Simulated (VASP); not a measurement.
## Geometry relaxation, with input and output: C (part 1 of 2)

The run: geometry relaxation of C (R-3m, 2 atoms in the cell). Method and program: Kohn-Sham DFT of a periodic cell, PBE with D3(BJ), VASP PAW PBE potentials, recommended, no spin polarisation (VASP 6.6.1).

The structure derives from an entry of the Crystallography Open Database.

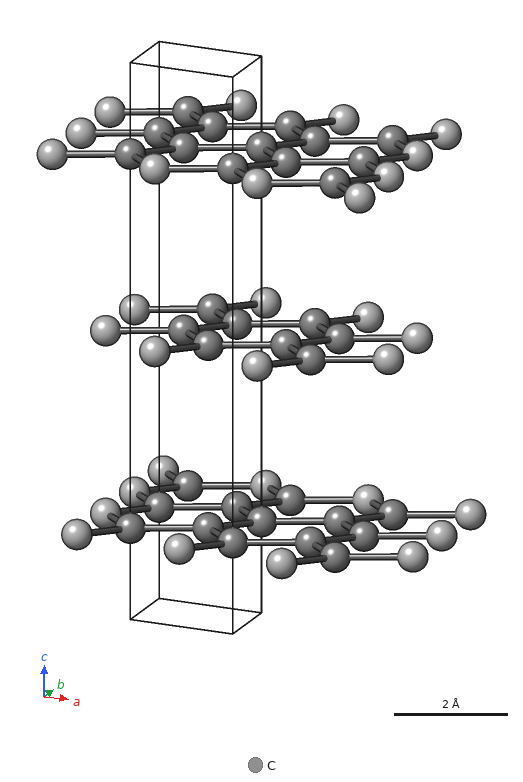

Fig. 1: The input geometry (ball-and-stick view of the cell 3 times as large as that of the calculation, set on its symmetry axes, repeated 2 × 2 × 1, seen slightly off an axis; neighbours outside the cell are drawn fainter). An atom can appear more than once, as a periodic image. Near neighbours in the periodic cell (some may lie outside the picture): C has 3 C at 1.42 Å.

INCAR:
```
PREC = Accurate ; ENCUT = 600
EDIFF = 1E-6 ; ISMEAR = 0
SIGMA = 0.1 ; LREAL = F
LASPH = T ; NELM = 100
ALGO = Normal ; ISIF = 3
LWAVE = F ; LCHARG = F
GGA = PE ; IVDW = 12
IBRION = 2 ; NSW = 100
EDIFFG = -0.05
```

KPOINTS:
```
regular mesh
0
Gamma
  9 9 9
```

POSCAR:
```
C
1.0
    1.2280287114      0.7090027071      3.3470114498
   -1.2280287114      0.7090027071      3.3470114498
    0.0000000000     -1.4180054142      3.3470114498
C
2
Direct
    0.8360000000      0.8360000000      0.8360000000
    0.1640000000      0.1640000000      0.1640000000
```

Command:
```bash
cat potpaw_PBE.64/C/POTCAR > POTCAR
mpirun -np 1 vasp_std > vasp.out
```

OSZICAR:
```
N       E                     dE             d eps       ncg     rms          rms(c)
DAV:   1     0.123345420298E+02    0.12335E+02   -0.51589E+03  1384   0.101E+03
DAV:   2    -0.192131961576E+02   -0.31548E+02   -0.29560E+02  2096   0.144E+02
DAV:   3    -0.196081657067E+02   -0.39497E+00   -0.39497E+00  1712   0.200E+01
DAV:   4    -0.196091485767E+02   -0.98287E-03   -0.98287E-03  2200   0.102E+00
DAV:   5    -0.196091490537E+02   -0.47705E-06   -0.47734E-06  1688   0.188E-02    0.637E+00
DAV:   6    -0.186871318632E+02    0.92202E+00   -0.98291E-01  1504   0.708E+00    0.372E+00
DAV:   7    -0.183947540900E+02    0.29238E+00   -0.10390E+00  1728   0.726E+00    0.103E+00
DAV:   8    -0.183973852393E+02   -0.26311E-02   -0.10603E-02  1640   0.934E-01    0.632E-02
DAV:   9    -0.183974181991E+02   -0.32960E-04   -0.27385E-04  2112   0.143E-01    0.443E-02
DAV:  10    -0.183975037518E+02   -0.85553E-04   -0.10023E-04  1520   0.907E-02    0.166E-02
DAV:  11    -0.183975038805E+02   -0.12871E-06   -0.40125E-06  2024   0.154E-02
   1 F= -.18711289E+02 E0= -.18711289E+02  d E =-.187113E+02
       N       E                     dE             d eps       ncg     rms          rms(c)
DAV:   1    -0.184055445124E+02   -0.80408E-02   -0.63866E+00  1408   0.255E+01    0.583E-01
DAV:   2    -0.184034693329E+02    0.20752E-02   -0.26583E-02  1928   0.167E+00    0.395E-01
DAV:   3    -0.184012787285E+02    0.21906E-02   -0.47961E-03  1928   0.522E-01    0.364E-02
DAV:   4    -0.184012759513E+02    0.27772E-05   -0.10723E-04  1680   0.101E-01    0.202E-02
DAV:   5    -0.184012761453E+02   -0.19394E-06   -0.19905E-05  1720   0.374E-02    0.524E-03
DAV:   6    -0.184012761035E+02    0.41706E-07   -0.83652E-07  1336   0.813E-03
   2 F= -.18714336E+02 E0= -.18714336E+02  d E =-.304697E-02
       N       E                     dE             d eps       ncg     rms          rms(c)
DAV:   1    -0.184203167864E+02   -0.19041E-01   -0.15325E+00  1408   0.126E+01    0.293E-01
DAV:   2    -0.184197382142E+02    0.57857E-03   -0.60769E-03  1896   0.817E-01    0.192E-01
DAV:   3    -0.184191934189E+02    0.54480E-03   -0.13895E-03  1856   0.274E-01    0.187E-02
DAV:   4    -0.184191910833E+02    0.23356E-05   -0.29087E-05  1720   0.528E-02    0.108E-02
DAV:   5    -0.184191910873E+02   -0.39332E-08   -0.71409E-06  1712   0.214E-02
   3 F= -.18732925E+02 E0= -.18732925E+02  d E =-.216354E-01
       N       E                     dE             d eps       ncg     rms          rms(c)
DAV:   1    -0.184159245289E+02    0.32666E-02   -0.65187E-01  1424   0.844E+00    0.303E-01
DAV:   2    -0.184153513187E+02    0.57321E-03   -0.28719E-03  1928   0.577E-01    0.187E-01
DAV:   3    -0.184149366250E+02    0.41469E-03   -0.59920E-04  1792   0.202E-01    0.271E-02
DAV:   4    -0.184149357591E+02    0.86590E-06   -0.10089E-05  1808   0.318E-02    0.184E-02
DAV:   5    -0.184149358937E+02   -0.13462E-06   -0.35692E-06  1832   0.149E-02
   4 F= -.18729845E+02 E0= -.18729845E+02  d E =0.307964E-02
       N       E                     dE             d eps       ncg     rms          rms(c)
DAV:   1    -0.184211412227E+02   -0.62055E-02   -0.23757E-01  1416   0.506E+00    0.183E-01
DAV:   2    -0.184209365173E+02    0.20471E-03   -0.10948E-03  1976   0.352E-01    0.114E-01
DAV:   3    -0.184207748686E+02    0.16165E-03   -0.23154E-04  1752   0.126E-01    0.191E-02
DAV:   4    -0.184207742356E+02    0.63299E-06   -0.39423E-06  1768   0.196E-02
   5 F= -.18735097E+02 E0= -.18735097E+02  d E =-.217227E-02
```

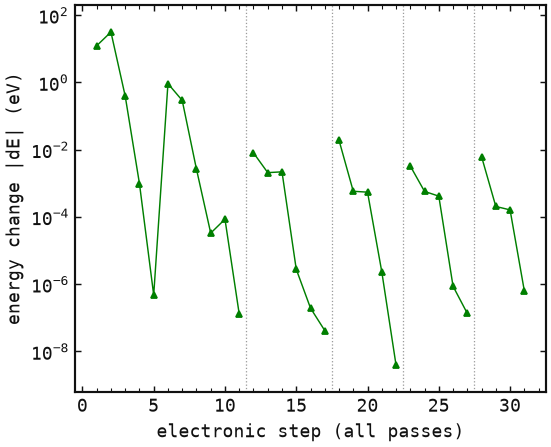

Fig. 2: Convergence of the self-consistent field: energy change |dE| against the electronic step. Each stretch between dotted lines is the SCF of one geometry step of a relaxation. The 5 ionic steps take 4 to 11 electronic steps each. The density is held fixed in the first few steps, and dE rises again when its update begins.

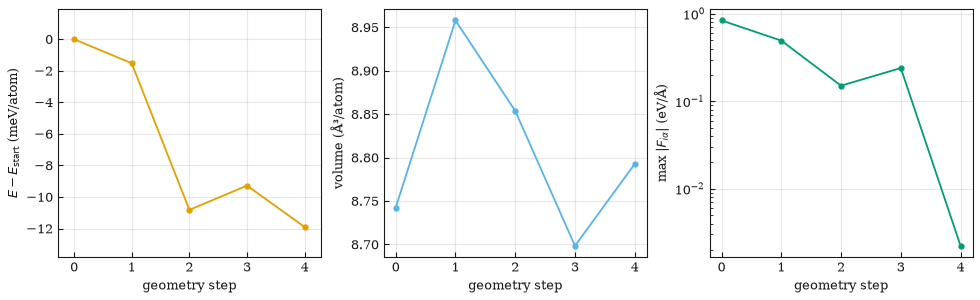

Fig. 3: Progress of the relaxation, step by step (steps are counted from 0).

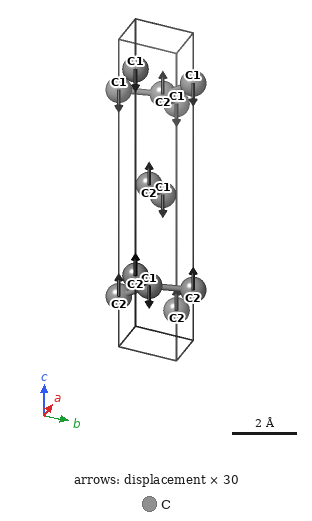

Fig. 4: The starting structure with the displacements (without the part carried along by the change of the cell) as black arrows, magnified 30 times (ball-and-stick view of the cell 3 times as large as that of the calculation, set on its symmetry axes, seen at an oblique angle). The largest moves relative to the cell, 0.026 Å, are those of C1 and C2. The volume changes by +0.6 %, with a = b 2.456 → 2.466 Å (+0.4 %), c 10.041 → 10.020 Å (−0.2 %). Distances before and after: C1–C2 1.419 → 1.424 Å. The space group stays R-3m (No. 166). Over 4 geometry steps the energy falls by 11.9 meV per atom. The largest force component goes from 0.84 to 0.0022 eV/Å. (Atoms are counted from 1 in the order of the input.)

Parts of OUTCAR:
```
PREC = Accurate
   ENCUT = 600
   EDIFF = 1E-6
   ISMEAR = 0
   LREAL = F
   LASPH = T
   NELM = 100
   ISIF = 3
   GGA = PE
   IVDW = 12
   IBRION = 2
   NSW = 100
   EDIFFG = -0.05
 IVDW          = 12
 VDW_S6        =  1.00000000  s6, scaling of the dipole-dipole dispersion
 VDW_S8        =  0.78750002  s8, scaling of the dipole-quadrupole dispersion
 VDW_A1        =  0.42890000  a1, scaling of the critical radii
 VDW_A2        =  4.44070005  a2, offset of the critical radii
 VDW_RADIUS    = 50.20216178  two-body interaction cutoff (in Angstroms)
 VDW_CNRADIUS  = 21.16708996  CN, coordination number cutoff (in Angstroms)

 ion  position               nearest neighbor table
   1  0.836  0.836  0.836-   2 1.42   2 1.42   2 1.42
   2  0.164  0.164  0.164-   1 1.42   1 1.42   1 1.42

  LATTYP: Found a trigonal (rhomboedric) cell.
 ALAT       =     3.6350000000
 COS(alpha) =     0.7717355882

  Lattice vectors:

 A1 = (   1.2280287114,   0.7090027071,   3.3470114498)
 A2 = (  -1.2280287114,   0.7090027071,   3.3470114498)
 A3 = (   0.0000000000,  -1.4180054142,   3.3470114498)

Analysis of symmetry for initial positions (statically):
=====================================================================
 Subroutine PRICEL returns:
 Original cell was already a primitive cell.

 Routine SETGRP: Setting up the symmetry group for a
 trigonal (rhombohedral) supercell.

 Subroutine GETGRP returns: Found 12 space group operations
 (whereof 12 operations were pure point group operations)
 out of a pool of 12 trial point group operations.

The static configuration has the point symmetry D_3d.

Analysis of symmetry for dynamics (positions and initial velocities):
=====================================================================
 Subroutine PRICEL returns:
 Original cell was already a primitive cell.

 Routine SETGRP: Setting up the symmetry group for a
 trigonal (rhombohedral) supercell.

 Subroutine GETGRP returns: Found 12 space group operations
 (whereof 12 operations were pure point group operations)
 out of a pool of 12 trial point group operations.

The dynamic configuration has the point symmetry D_3d.

 Subroutine INISYM returns: Found 12 space group operations
 (whereof 12 operations are pure point group operations),
 and found     1 'primitive' translations

----------------------------------------------------------------------------------------

                                     Primitive cell

  volume of cell :      17.4850

  direct lattice vectors                    reciprocal lattice vectors
     1.228028711  0.709002707  3.347011450     0.407156604  0.235071975  0.099591333
    -1.228028711  0.709002707  3.347011450    -0.407156604  0.235071975  0.099591333
     0.000000000 -1.418005414  3.347011450     0.000000000 -0.470143950  0.099591333

  length of vectors
     3.635000000  3.635000000  3.635000000     0.480576495  0.480576495  0.480576495

  position of ions in fractional coordinates (direct lattice)
     0.836000000  0.836000000  0.836000000
     0.164000000  0.164000000  0.164000000

  ion indices of the primitive-cell ions
   primitive index   ion index
                 1           1
                 2           2

----------------------------------------------------------------------------------------

 KPOINTS: regular mesh

Automatic generation of k-mesh.
 Grid dimensions read from file:
 generate k-points for:    9    9    9

 Generating k-lattice:

  Cartesian coordinates                     Fractional coordinates (reciprocal lattice)
     0.045239623  0.026119108  0.011065704     0.111111111 -0.000000000 -0.000000000
    -0.045239623  0.026119108  0.011065704    -0.000000000  0.111111111 -0.000000000
     0.000000000 -0.052238217  0.011065704    -0.000000000 -0.000000000  0.111111111

  Length of vectors
     0.053397388  0.053397388  0.053397388

  Shift w.r.t. Gamma in fractional coordinates (k-lattice)
     0.000000000  0.000000000  0.000000000

 Subroutine IBZKPT returns following result:
 ===========================================

 Found     85 irreducible k-points:

 Following reciprocal coordinates:
            Coordinates               Weight
  0.000000  0.000000  0.000000      1.000000
  0.111111  0.000000  0.000000      6.000000
  0.222222  0.000000  0.000000      6.000000
  0.333333  0.000000  0.000000      6.000000
  0.444444  0.000000  0.000000      6.000000
  0.111111  0.111111  0.000000      6.000000
  0.222222  0.111111  0.000000     12.000000
  0.333333  0.111111  0.000000     12.000000
  0.444444  0.111111  0.000000     12.000000
 -0.444444  0.111111  0.000000     12.000000
 -0.333333  0.111111  0.000000     12.000000
 -0.222222  0.111111 -0.000000     12.000000
 -0.111111  0.111111  0.000000      6.000000
  0.222222  0.222222  0.000000      6.000000
  0.333333  0.222222  0.000000     12.000000
  0.444444  0.222222  0.000000     12.000000
 -0.444444  0.222222  0.000000     12.000000
 -0.333333  0.222222 -0.000000     12.000000
 -0.222222  0.222222  0.000000      6.000000
  0.333333  0.333333  0.000000      6.000000
  0.444444  0.333333  0.000000     12.000000
 -0.444444  0.333333 -0.000000     12.000000
 -0.333333  0.333333  0.000000      6.000000
  0.444444  0.444444  0.000000      6.000000
 [... further k-points ...]
   k-points           NKPTS =     85   k-points in BZ     NKDIM =     85   number of bands    NBANDS=      8
   number of dos      NEDOS =    301   number of ions     NIONS =      2
   total plane-waves  NPLWV =  27000
   dimension x,y,z NGX =    30 NGY =   30 NGZ =   30
   dimension x,y,z NGXF=    60 NGYF=   60 NGZF=   60
   ions per type =               2
   NGX,Y,Z   is equivalent  to a cutoff of  13.72, 13.72, 13.72 a.u.
   NGXF,Y,Z  is equivalent  to a cutoff of  27.44, 27.44, 27.44 a.u.
 SYSTEM =  unknown system
   PREC   = accura    normal or accurate (medium, high low for compatibility)
   ISTART =      0    job   : 0-new  1-cont  2-samecut
   ICHARG =      2    charge: 1-file 2-atom 10-const
   ISPIN  =      1    spin polarized calculation?
   LNONCOLLINEAR =      F non collinear calculations
   LSORBIT =      F    spin-orbit coupling
   LASPH  =      T    aspherical Exc in radial PAW
   ENCUT  =  600.0 eV  44.10 Ry    6.64 a.u.   7.26  7.26  7.26*2*pi/ulx,y,z
   NELM   =    100;   NELMIN=  2; NELMDL= -5     # of ELM steps
   EDIFF  = 0.1E-05   stopping-criterion for ELM
   LREAL  =      F    real-space projection
   EDIFFG = -.5E-01   stopping-criterion for IOM
   NSW    =    100    number of steps for IOM
   IBRION =      2    ionic relax: 0-MD 1-quasi-New 2-CG
   NFREE  =      1    steps in history (QN), initial steepest desc. (CG)
   ISIF   =      3    stress and relaxation
   ISYM   =      2    0-nonsym 1-usesym 2-fastsym
   POTIM  = 0.5000    time-step for ionic-motion
   TEBEG  =    0.0;   TEEND  =   0.0 temperature during run
   PSTRESS=    0.0 pullay stress
   NELECT =       8.0000    total number of electrons
   NUPDOWN=      -1.0000    fix difference up-down
   EMIN   =  10.00;   EMAX   =-10.00  energy-range for DOS
   EFERMI =   0.00;   METHOD = LEGACY
   ISMEAR =     0;   SIGMA  =   0.10  broadening in eV -4-tet -1-fermi 0-gaus
   EFERMI_NEDOS =   21; number of points for ismear=-14 and -15
   IALGO  =     38    algorithm
   IMIX   =      4    mixing-type and parameters
     AMIX     =   0.40;   BMIX     =  1.00
     AMIX_MAG =   1.60;   BMIX_MAG =  1.00
  volume/ion in A,a.u.               =       8.74        59.00
  Fermi-wavevector in a.u.,A,eV,Ry     =   1.261488  2.383867 21.651666  1.591353
  Thomas-Fermi vector in A             =   2.394945
   LORBIT       =      0    0 simple, 1 ext, 2 COOP (PROOUT), +10 PAW based schemes
   GGA     = PE    functional components
   LHFCALC =     F    Hartree Fock is set to
   AEXX    =    0.0000 exact exchange contribution
   IVDW    =    12    specifies the selected vdW correction
   LEPSILON=     F    determine dielectric tensor
   LRPA    =     F    only Hartree local field effects (RPA)
 conjugate gradient relaxation of ions
 non-spin polarized calculation
 Gauss-broadening in eV      SIGMA  =   0.10
  energy-cutoff  :      600.00
  volume of cell :       17.48
 maximum number of plane-waves:       595
 NGX is ok and might be reduce to    30
   NGX = 15   NGY = 15   NGZ = 15

--------------------------------------- Ionic step        1  -------------------------------------------

 number of electron       8.0000000 magnetization

 Free energy of the ion-electron system (eV)
  ---------------------------------------------------
  ext. energy  EPLUGINS =         0.00000000
  ---------------------------------------------------
  free energy    TOTEN  =       -18.39750388 eV

  energy without entropy =      -18.39750388  energy(sigma->0) =      -18.39750388

------------------------ aborting loop because EDIFF is reached ----------------------------------------

 Edisp (eV)   -0.31379
```

Timing: the PBE+D3(BJ) cell relaxation behind this (2 atoms in its input) took 34 s of wall time on one MPI rank of Intel Xeon 6975P-C (Granite Rapids). The host was shared, so the time is rough.
